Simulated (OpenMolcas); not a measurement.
## Multiconfigurational calculation, with input and output: Tm²⁺

System: Tm²⁺, among 12 point charges of −1 e at 2.39 Å, cuboctahedron (Oh), whose field is part of the energies.
Method: state-averaged SS-CASPT2, IPEA shift 0.25, imaginary shift 0.1 hartree, closed shells 5s 5p correlated, active space 13 electrons in the shell 4f, basis ANO-RCC-VDZP, DKH2 scalar Hamiltonian, spin-orbit coupling by RASSI with atomic mean-field integrals (OpenMolcas).

### Key numbers

- outcome: converged
- energy of the lowest spin-free term: −13560.43095 hartree
- energy of the lowest spin-orbit level: −13560.44801 hartree
- CASPT2 correlation energy: −1.0180 hartree
- largest spread among components of a term: 6.8 cm⁻¹
- lowest reference weight: 0.862
- hardware: 1 CPU thread, shared host
- wall time: 1.6 s

### Remarks

Caveats: point charges have no covalency.

### Input file
```
&GATEWAY
Coord
1

Tm 0.0 0.0 0.0
Basis=ANO-RCC-VDZP
Group=XYZ
NoMove
AngMom=0.0 0.0 0.0
AMFI
XField
6 Angstrom 0
1.689985 1.689985 0.000000 -1.000000
1.689985 -1.689985 0.000000 -1.000000
0.000000 1.689985 1.689985 -1.000000
0.000000 1.689985 -1.689985 -1.000000
1.689985 0.000000 1.689985 -1.000000
1.689985 0.000000 -1.689985 -1.000000
&SEWARD
&RASSCF
FileOrb=start.orb
Symmetry=2
Spin=2
nActEl=13 0 0
Inactive=15 12
Ras2=0 7
CIRoot=7 7 1
SDav=7
CIMx=300
Iter=120 100
PrWF=0.3
OrbListing=Nothing
MaxOrb=0
>>> COPY $Project.JobIph JOB001
&RASSI
NrOfJobIphs=1 7
1 2 3 4 5 6 7
IphNames
JOB001
EJob
SpinOrbit
DIPRint=1.0
SOCoupling=1000.0
Subsets=2
Property=9
'ANGMOM' 1 'ANGMOM' 2 'ANGMOM' 3 'MLTPL  1' 1 'MLTPL  1' 2 'MLTPL  1' 3
'AMFI' 1 'AMFI' 2 'AMFI' 3
SOProperty=3
'ANGMOM' 1 'ANGMOM' 2 'ANGMOM' 3
>>> COPY JOB001 $Project.JobIph
&CASPT2
Multistate=7 1 2 3 4 5 6 7
NoMult
Frozen=14 9
IPEA=0.25
Imaginary=0.1
MaxIter=60
WThr=0.0 0.3 0.05
PrWF=0.5
NoMix
```

The file start.orb holds starting orbitals from an earlier step. A driver script formed the levels outside the program, from RASSI's spin-orbit matrix and the CASPT2 energies (for multi-state variants, the effective Hamiltonian), averaged over the components of each term or state. The log and the time are those of the CASPT2 step.

Run as:
```bash
OMP_NUM_THREADS=1 MOLCAS_MEM=2252 MOLCAS_PROJECT=a pymolcas a.inp > a.log  # once for each step of the input, in one work folder
```

### The program's output (extracts)
```
--- CASPT2 ---
Orbital specifications:
      -----------------------

      Symmetry species                           1   2
                                                ag  au
      Frozen orbitals                           14   9
      Inactive orbitals                          1   3
      Active orbitals                            0   7
      Secondary orbitals                        21  13
      Deleted orbitals                           0   0
      Number of basis functions                 36  32
Type of calculation                        SS-CASPT2
      Fock operator                              state-specific
      IPEA shift                                 0.25
      Real shift                                 0.00
      Imaginary shift                            0.10
      The input orbitals will be transformed to quasi-canonical
Reference energy:      -13559.4129692484
      E2 (Non-variational):      -1.0176601846
      Shift correction:          -0.0003281117
      E2 (Variational):          -1.0179882963
      Total energy:          -13560.4309575447
      Residual norm:              0.0000000582
      Reference weight:           0.86250
      Contributions to the CASPT2 correlation energy
      Active & Virtual Only:         -0.5628006714
      One Inactive Excited:          -0.3096907965
      Two Inactive Excited:          -0.1451687168
Reference energy:      -13559.4129692484
      E2 (Non-variational):      -1.0176340065
      Shift correction:          -0.0003280335
      E2 (Variational):          -1.0179620400
      Total energy:          -13560.4309312884
      Residual norm:              0.0000000570
      Reference weight:           0.86251
      Contributions to the CASPT2 correlation energy
      Active & Virtual Only:         -0.5627924345
      One Inactive Excited:          -0.3096741196
      Two Inactive Excited:          -0.1451674524
::    CASPT2 Root  1     Total energy: -13560.43095754
::    CASPT2 Root  2     Total energy: -13560.43093129
::    CASPT2 Root  3     Total energy: -13560.43095278
::    CASPT2 Root  4     Total energy: -13560.43057484
::    CASPT2 Root  5     Total energy: -13560.43001711
::    CASPT2 Root  6     Total energy: -13560.43001695
::    CASPT2 Root  7     Total energy: -13560.42998592
```

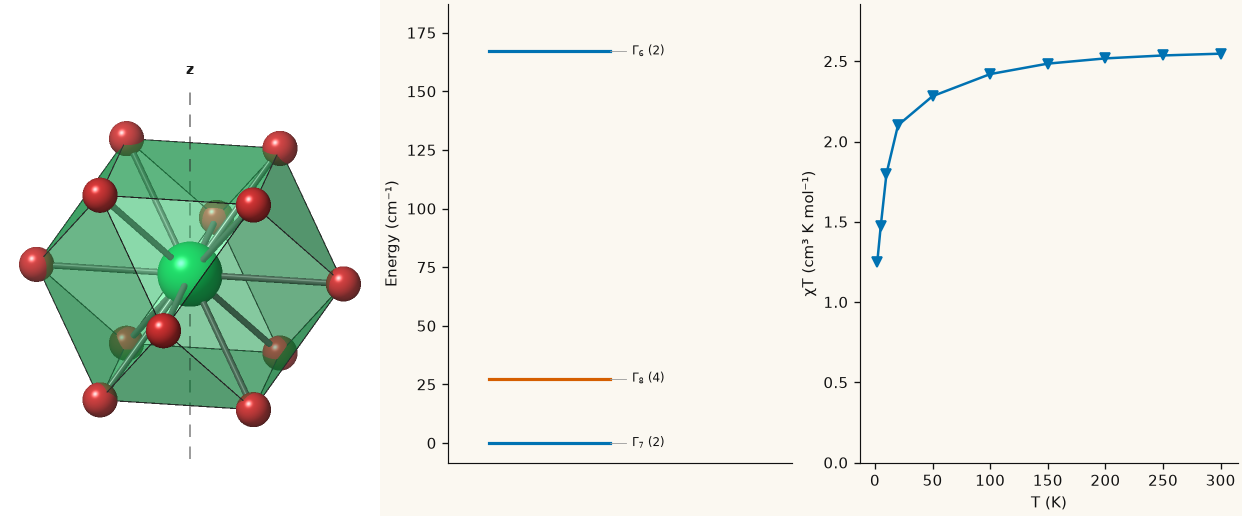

**Figure 1.** Tm²⁺ (4f¹³) among 12 point charges of −1 e at 2.39 Å, arranged as: cuboctahedron (Oh), with its levels and susceptibility. Labels give the representation in O, Td, D4 or D3 as the site allows (double group for half-integer spin) where it could be assigned and, in brackets, the degeneracy; spin-free states, where drawn, share the zero of the spin-orbit levels. Powder susceptibility by Van Vleck's formula. The ground level is Γ₇, a Kramers doublet, 100 % from states of spin multiplicity 2, effective J = 3.50, with |mJ| = 5/2 the largest share (75 %). Its principal g values are 3.42, 3.42 and 3.42, isotropic. The next level lies at 27 cm⁻¹ (Γ₈). The lowest J multiplet spreads over 167 cm⁻¹. χT is 1.25 cm³ K mol⁻¹ at 2 K and 2.55 at 300 K, an effective moment of 4.51 μB.
